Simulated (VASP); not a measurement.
**Run report: Cu, geometry relaxation (part 1 of 2)**

Cu (Fm-3m, 1 atom in the cell), computed with Kohn-Sham DFT of a periodic cell, PBE, VASP PAW PBE potentials, recommended, no spin polarisation (VASP 6.6.1).

The structure derives from an entry of the Crystallography Open Database.

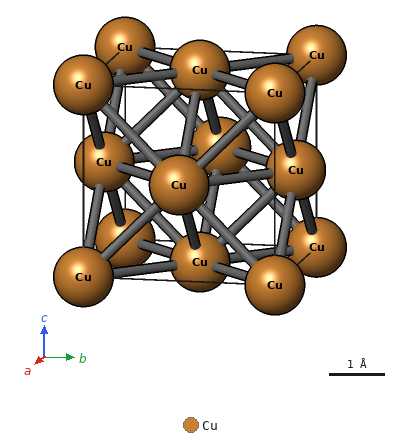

Figure 1. The input geometry (ball-and-stick view of the cell 4 times as large as that of the calculation, set on its symmetry axes, seen slightly off an axis). Near neighbours in the crystal (not all of them lie inside the picture): Cu has 12 Cu at 2.56 Å.

### INCAR
```
PREC = Accurate
ENCUT = 250
EDIFF = 1E-7
ISMEAR = 0
SIGMA = 0.1
LREAL = F
LASPH = T
NELM = 60
ALGO = Normal
ISIF = 3
LWAVE = F
LCHARG = F
GGA = PE
IBRION = 2
NSW = 80
EDIFFG = -0.002
PSTRESS = 211.0
```

### KPOINTS
```
Automatic mesh
0
Gamma
  20 20 20
```

### POSCAR
```
Cu
1.0
    0.0000000000      1.8075000000      1.8075000000
    1.8075000000      0.0000000000      1.8075000000
    1.8075000000      1.8075000000      0.0000000000
Cu
1
Direct
    0.0000000000      0.0000000000      0.0000000000
```

Run on 1 thread of Intel Xeon (Granite Rapids), 176 GiB of memory available, shared host.

Launch command:
```bash
cat potpaw_PBE.64/Cu/POTCAR > POTCAR
mpirun -np 1 vasp_std > vasp.out
```

### OSZICAR
```
N       E                     dE             d eps       ncg     rms          rms(c)
DAV:   1     0.227885671304E+02    0.22789E+02   -0.38192E+03  4704   0.109E+03
DAV:   2    -0.439525048532E+01   -0.27184E+02   -0.25864E+02  4627   0.151E+02
DAV:   3    -0.458174992489E+01   -0.18650E+00   -0.18632E+00  5427   0.166E+01
DAV:   4    -0.458263552093E+01   -0.88560E-03   -0.88556E-03  5298   0.105E+00
DAV:   5    -0.458264294743E+01   -0.74265E-05   -0.74265E-05  5205   0.837E-02    0.792E+00
DAV:   6    -0.399599599551E+01    0.58665E+00   -0.18070E+01  4827   0.815E+01    0.394E+00
DAV:   7    -0.361904436363E+01    0.37695E+00   -0.25954E+00  4879   0.306E+01    0.434E-01
DAV:   8    -0.361124957964E+01    0.77948E-02   -0.68981E-03  5280   0.156E+00    0.327E-01
DAV:   9    -0.360938518243E+01    0.18644E-02   -0.12437E-02  4951   0.197E+00    0.311E-02
DAV:  10    -0.360938129349E+01    0.38889E-05   -0.51019E-05  6570   0.124E-01    0.720E-03
DAV:  11    -0.360938020655E+01    0.10869E-05   -0.42547E-07  5276   0.888E-03    0.747E-04
DAV:  12    -0.360938019243E+01    0.14125E-07   -0.46049E-08  2761   0.353E-03
   1 F= -.20539992E+01 E0= -.20533546E+01  d E =-.205400E+01
       N       E                     dE             d eps       ncg     rms          rms(c)
DAV:   1    -0.884123787770E+02   -0.84803E+02   -0.11749E+03  5023   0.556E+02    0.794E+01
DAV:   2    -0.527492389456E+01    0.83137E+02   -0.49912E+02  4637   0.736E+02    0.166E+01
DAV:   3    -0.154997289909E+00    0.51199E+01   -0.13935E+01  4950   0.928E+01    0.116E+01
DAV:   4     0.193713371119E+01    0.20921E+01   -0.23119E+00  5115   0.259E+01    0.794E-01
DAV:   5     0.193940086684E+01    0.22672E-02   -0.18961E-02  4871   0.295E+00    0.401E-01
DAV:   6     0.193944647314E+01    0.45606E-04   -0.32124E-03  5043   0.158E+00    0.605E-02
DAV:   7     0.193944952509E+01    0.30520E-05   -0.13092E-04  6031   0.285E-01    0.128E-02
DAV:   8     0.193943952058E+01   -0.10005E-04   -0.47817E-06  5011   0.625E-02    0.142E-03
DAV:   9     0.193943816435E+01   -0.13562E-05   -0.68222E-08  3164   0.442E-03    0.223E-04
DAV:  10     0.193943815904E+01   -0.53126E-08   -0.80878E-09  2459   0.165E-03
   2 F= 0.27000227E+01 E0= 0.27006812E+01  d E =0.475402E+01
       N       E                     dE             d eps       ncg     rms          rms(c)
DAV:   1    -0.465925435828E+02   -0.48532E+02   -0.15812E+03  4637   0.134E+03    0.414E+01
DAV:   2    -0.915403866948E+01    0.37439E+02   -0.97976E+01  4937   0.175E+02    0.133E+01
DAV:   3    -0.502089087061E+01    0.41331E+01   -0.14025E+01  5957   0.738E+01    0.280E+00
DAV:   4    -0.426772324790E+01    0.75317E+00   -0.77316E+00  4916   0.640E+01    0.504E+00
DAV:   5    -0.374715436473E+01    0.52057E+00   -0.22769E+00  5434   0.268E+01    0.109E+00
DAV:   6    -0.373182914206E+01    0.15325E-01   -0.45362E-02  5224   0.450E+00    0.539E-01
DAV:   7    -0.372727088104E+01    0.45583E-02   -0.29490E-02  5144   0.368E+00    0.459E-02
DAV:   8    -0.372725337778E+01    0.17503E-04   -0.23709E-04  6244   0.285E-01    0.127E-02
DAV:   9    -0.372725342422E+01   -0.46441E-07   -0.15614E-06  5497   0.186E-02    0.966E-03
DAV:  10    -0.372725202405E+01    0.14002E-05   -0.98437E-06  4785   0.631E-02    0.703E-04
DAV:  11    -0.372725223515E+01   -0.21110E-06   -0.60989E-08  2664   0.518E-03    0.430E-05
DAV:  12    -0.372725226858E+01   -0.33433E-07   -0.68181E-09  2353   0.106E-03
   3 F= -.23732788E+01 E0= -.23726810E+01  d E =-.319280E+00
       N       E                     dE             d eps       ncg     rms          rms(c)
DAV:   1    -0.373380472351E+01   -0.65525E-02   -0.32136E-01  4828   0.132E+01    0.104E+00
DAV:   2    -0.372180506113E+01    0.12000E-01   -0.20726E-01  4816   0.959E+00    0.327E-01
DAV:   3    -0.371820847737E+01    0.35966E-02   -0.25684E-02  4796   0.347E+00    0.142E-01
DAV:   4    -0.371777924019E+01    0.42924E-03   -0.45752E-04  5267   0.249E-01    0.366E-03
DAV:   5    -0.371777881406E+01    0.42613E-06   -0.33946E-06  5012   0.239E-02    0.439E-03
DAV:   6    -0.371777723349E+01    0.15806E-05   -0.80096E-07  3848   0.173E-02    0.722E-04
DAV:   7    -0.371777740204E+01   -0.16855E-06   -0.15985E-08  2420   0.257E-03    0.563E-05
DAV:   8    -0.371777744850E+01   -0.46460E-07   -0.23674E-09  2335   0.586E-04
   4 F= -.23754046E+01 E0= -.23748122E+01  d E =-.321405E+00
       N       E                     dE             d eps       ncg     rms          rms(c)
DAV:   1    -0.371681512326E+01    0.96228E-03   -0.10928E-01  4827   0.777E+00    0.602E-01
DAV:   2    -0.371271563092E+01    0.40995E-02   -0.69090E-02  4815   0.556E+00    0.186E-01
DAV:   3    -0.371153573339E+01    0.11799E-02   -0.84378E-03  4804   0.200E+00    0.831E-02
DAV:   4    -0.371138927259E+01    0.14646E-03   -0.16307E-04  5341   0.151E-01    0.278E-03
DAV:   5    -0.371138896434E+01    0.30825E-06   -0.93788E-07  4766   0.102E-02    0.254E-03
DAV:   6    -0.371138808879E+01    0.87555E-06   -0.25177E-07  2760   0.969E-03    0.406E-04
DAV:   7    -0.371138818345E+01   -0.94660E-07   -0.53756E-09  2357   0.152E-03
   5 F= -.23757423E+01 E0= -.23751531E+01  d E =-.321743E+00
```

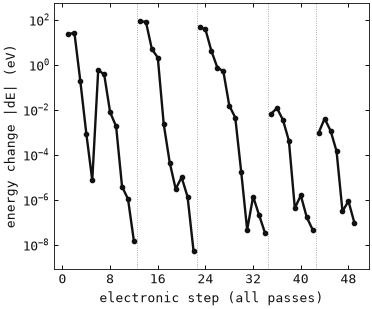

Figure 2. Convergence of the self-consistent field: energy change |dE| against the electronic step. Each stretch between dotted lines is the SCF of one geometry step of a relaxation. The 5 ionic steps take 7 to 12 electronic steps each. The density is held fixed in the first few steps, and dE rises again when its update begins.

### Parts of OUTCAR
```
PREC = Accurate
   ENCUT = 250
   EDIFF = 1E-7
   ISMEAR = 0
   LREAL = F
   LASPH = T
   NELM = 60
   ISIF = 3
   GGA = PE
   IBRION = 2
   NSW = 80
   EDIFFG = -0.002
   PSTRESS = 211.0

 ion  position               nearest neighbor table
   1  0.000  0.000  0.000-

  LATTYP: Found a face centered cubic cell.
 ALAT       =     3.6150000000

  Lattice vectors:

 A1 = (   0.0000000000,   1.8075000000,   1.8075000000)
 A2 = (   1.8075000000,   0.0000000000,   1.8075000000)
 A3 = (   1.8075000000,   1.8075000000,   0.0000000000)

Analysis of symmetry for initial positions (statically):
=====================================================================
 Subroutine PRICEL returns:
 Original cell was already a primitive cell.

 Routine SETGRP: Setting up the symmetry group for a
 face centered cubic supercell.

 Subroutine GETGRP returns: Found 48 space group operations
 (whereof 48 operations were pure point group operations)
 out of a pool of 48 trial point group operations.

The static configuration has the point symmetry O_h .

Analysis of symmetry for dynamics (positions and initial velocities):
=====================================================================
 Subroutine PRICEL returns:
 Original cell was already a primitive cell.

 Routine SETGRP: Setting up the symmetry group for a
 face centered cubic supercell.

 Subroutine GETGRP returns: Found 48 space group operations
 (whereof 48 operations were pure point group operations)
 out of a pool of 48 trial point group operations.

The dynamic configuration has the point symmetry O_h .

 Subroutine INISYM returns: Found 48 space group operations
 (whereof 48 operations are pure point group operations),
 and found     1 'primitive' translations

----------------------------------------------------------------------------------------

                                     Primitive cell

  volume of cell :      11.8104

  direct lattice vectors                    reciprocal lattice vectors
     0.000000000  1.807500000  1.807500000    -0.276625173  0.276625173  0.276625173
     1.807500000  0.000000000  1.807500000     0.276625173 -0.276625173  0.276625173
     1.807500000  1.807500000  0.000000000     0.276625173  0.276625173 -0.276625173

  length of vectors
     2.556191014  2.556191014  2.556191014     0.479128854  0.479128854  0.479128854

  position of ions in fractional coordinates (direct lattice)
     0.000000000  0.000000000  0.000000000

  ion indices of the primitive-cell ions
   primitive index   ion index
                 1           1

----------------------------------------------------------------------------------------

 KPOINTS: Automatic mesh

Automatic generation of k-mesh.
 Grid dimensions read from file:
 generate k-points for:   20   20   20

 Generating k-lattice:

  Cartesian coordinates                     Fractional coordinates (reciprocal lattice)
    -0.013831259  0.013831259  0.013831259     0.050000000  0.000000000  0.000000000
     0.013831259 -0.013831259  0.013831259     0.000000000  0.050000000  0.000000000
     0.013831259  0.013831259 -0.013831259     0.000000000  0.000000000  0.050000000

  Length of vectors
     0.023956443  0.023956443  0.023956443

  Shift w.r.t. Gamma in fractional coordinates (k-lattice)
     0.000000000  0.000000000  0.000000000

 Subroutine IBZKPT returns following result:
 ===========================================

 Found    256 irreducible k-points:

 Following reciprocal coordinates:
            Coordinates               Weight
  0.000000  0.000000  0.000000      1.000000
  0.050000  0.000000  0.000000      8.000000
  0.100000  0.000000  0.000000      8.000000
  0.150000  0.000000  0.000000      8.000000
  0.200000  0.000000  0.000000      8.000000
  0.250000  0.000000  0.000000      8.000000
  0.300000  0.000000  0.000000      8.000000
  0.350000  0.000000  0.000000      8.000000
  0.400000  0.000000  0.000000      8.000000
  0.450000  0.000000  0.000000      8.000000
  0.500000  0.000000  0.000000      4.000000
  0.050000  0.050000  0.000000      6.000000
  0.100000  0.050000  0.000000     24.000000
  0.150000  0.050000  0.000000     24.000000
  0.200000  0.050000  0.000000     24.000000
  0.250000  0.050000  0.000000     24.000000
  0.300000  0.050000  0.000000     24.000000
  0.350000  0.050000  0.000000     24.000000
  0.400000  0.050000  0.000000     24.000000
  0.450000  0.050000  0.000000     24.000000
  0.500000  0.050000  0.000000     24.000000
 -0.450000  0.050000  0.000000     24.000000
 -0.400000  0.050000  0.000000     24.000000
 -0.350000  0.050000  0.000000     24.000000
 [... further k-points ...]
   k-points           NKPTS =    256   k-points in BZ     NKDIM =    256   number of bands    NBANDS=      9
   number of dos      NEDOS =    301   number of ions     NIONS =      1
   total plane-waves  NPLWV =   2744
   dimension x,y,z NGX =    14 NGY =   14 NGZ =   14
   dimension x,y,z NGXF=    28 NGYF=   28 NGZF=   28
   ions per type =               1
   NGX,Y,Z   is equivalent  to a cutoff of   9.11,  9.11,  9.11 a.u.
   NGXF,Y,Z  is equivalent  to a cutoff of  18.21, 18.21, 18.21 a.u.
 SYSTEM =  unknown system
   PREC   = accura    normal or accurate (medium, high low for compatibility)
   ISTART =      0    job   : 0-new  1-cont  2-samecut
   ICHARG =      2    charge: 1-file 2-atom 10-const
   ISPIN  =      1    spin polarized calculation?
   LNONCOLLINEAR =      F non collinear calculations
   LSORBIT =      F    spin-orbit coupling
   LASPH  =      T    aspherical Exc in radial PAW
   ENCUT  =  250.0 eV  18.37 Ry    4.29 a.u.   3.30  3.30  3.30*2*pi/ulx,y,z
   NELM   =     60;   NELMIN=  2; NELMDL= -5     # of ELM steps
   EDIFF  = 0.1E-06   stopping-criterion for ELM
   LREAL  =      F    real-space projection
   EDIFFG = -.2E-02   stopping-criterion for IOM
   NSW    =     80    number of steps for IOM
   IBRION =      2    ionic relax: 0-MD 1-quasi-New 2-CG
   NFREE  =      1    steps in history (QN), initial steepest desc. (CG)
   ISIF   =      3    stress and relaxation
   ISYM   =      2    0-nonsym 1-usesym 2-fastsym
   POTIM  = 0.5000    time-step for ionic-motion
   TEBEG  =    0.0;   TEEND  =   0.0 temperature during run
   PSTRESS=  211.0 pullay stress
   NELECT =      11.0000    total number of electrons
   NUPDOWN=      -1.0000    fix difference up-down
   EMIN   =  10.00;   EMAX   =-10.00  energy-range for DOS
   EFERMI =   0.00;   METHOD = LEGACY
   ISMEAR =     0;   SIGMA  =   0.10  broadening in eV -4-tet -1-fermi 0-gaus
   EFERMI_NEDOS =   21; number of points for ismear=-14 and -15
   IALGO  =     38    algorithm
   IMIX   =      4    mixing-type and parameters
     AMIX     =   0.40;   BMIX     =  1.00
     AMIX_MAG =   1.60;   BMIX_MAG =  1.00
  volume/ion in A,a.u.               =      11.81        79.70
  Fermi-wavevector in a.u.,A,eV,Ry     =   1.598763  3.021224 34.777078  2.556043
  Thomas-Fermi vector in A             =   2.696162
   LORBIT       =      0    0 simple, 1 ext, 2 COOP (PROOUT), +10 PAW based schemes
   GGA     = PE    functional components
   LHFCALC =     F    Hartree Fock is set to
   AEXX    =    0.0000 exact exchange contribution
   IVDW    =     0    specifies the selected vdW correction
   LEPSILON=     F    determine dielectric tensor
   LRPA    =     F    only Hartree local field effects (RPA)
 conjugate gradient relaxation of ions
 non-spin polarized calculation
 Gauss-broadening in eV      SIGMA  =   0.10
  energy-cutoff  :      250.00
  volume of cell :       11.81
 maximum number of plane-waves:       115
 NGX is ok and might be reduce to    14
   NGX =  7   NGY =  7   NGZ =  7

--------------------------------------- Ionic step        1  -------------------------------------------

 number of electron      10.9999928 magnetization

 Free energy of the ion-electron system (eV)
  ---------------------------------------------------
  ext. energy  EPLUGINS =         0.00000000
  ---------------------------------------------------
  free energy    TOTEN  =        -3.60938019 eV

  energy without entropy =       -3.60809103  energy(sigma->0) =       -3.60873561

------------------------ aborting loop because EDIFF is reached ----------------------------------------

  FORCE on cell =-STRESS in cart. coord.  units (eV):
  Direction    XX          YY          ZZ          XY          YZ          ZX
  --------------------------------------------------------------------------------------
  -------------------------------------------------------------------------------------
  Total       -2.8424292     -2.8424292     -2.8424292      0.0000000     -0.0000000     -0.0000000
  in kB     -385.5984845   -385.5984845   -385.5984845      0.0000000     -0.0000000     -0.0000000
  external PRESSURE =    -596.5984845 kB  Pullay stress =     211.0000000 kB

 VOLUME and BASIS-vectors are now :
 -----------------------------------------------------------------------------
  energy-cutoff  :      250.00
  volume of cell :       11.81
      direct lattice vectors                 reciprocal lattice vectors
     0.000000000  1.807500000  1.807500000    -0.276625173  0.276625173  0.276625173
     1.807500000  0.000000000  1.807500000     0.276625173 -0.276625173  0.276625173
     1.807500000  1.807500000  0.000000000     0.276625173  0.276625173 -0.276625173

 POSITION                                       TOTAL-FORCE (eV/Angst)
 -----------------------------------------------------------------------------------
      0.00000      0.00000      0.00000         0.000000      0.000000      0.000000
 -----------------------------------------------------------------------------------
    total drift:                               -0.000000     -0.000000     -0.000000
```

The PBE cell relaxation behind this took 12 s of wall time on one MPI rank of Intel Xeon 6975P-C (Granite Rapids). The machine was shared, so the time is rough.
